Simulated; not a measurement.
# Magnetic order in a calculation of Ca₂CuO₃

Ca₂CuO₃ (space group Immm, No. 71). Collinear spins, PBEsol+U. Red arrows stand for moments up, blue ones for moments down; the arrows' direction in space is only a way to draw them. Other atoms are drawn small. Thin lines mark a cell that repeats in the calculation.

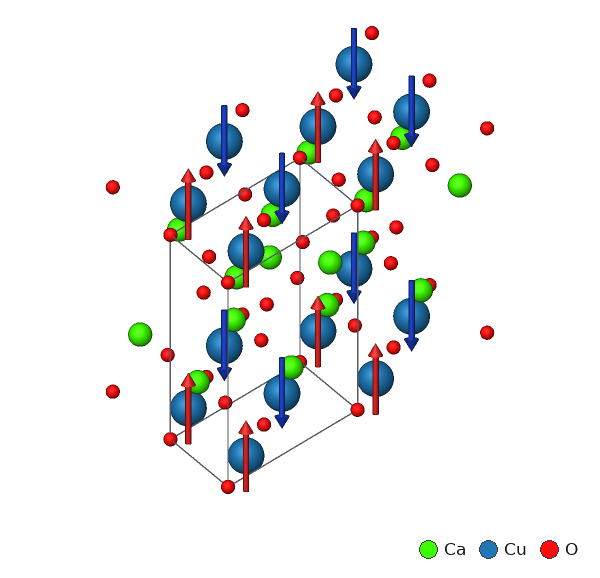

The Cu atoms carry 0.45 μB each, as the program attributes them to the atoms. Counted once each, as many moments point up as down, so the order is antiferromagnetic; the picture shows some atoms more than once. Seen from any one Cu atom, both Cu at 3.26 Å are antiparallel; both Cu at 3.78 Å are antiparallel; all four Cu at 4.99 Å are parallel. One run doesn't tell whether another order has a lower energy.

Run time: 27 s on 8 threads of Arm Neoverse V2, shared host (SCF, PBEsol+U, spin-polarised, Ca2CuO3, 12 atoms, k-mesh 10×10×5, cutoff 420 eV).
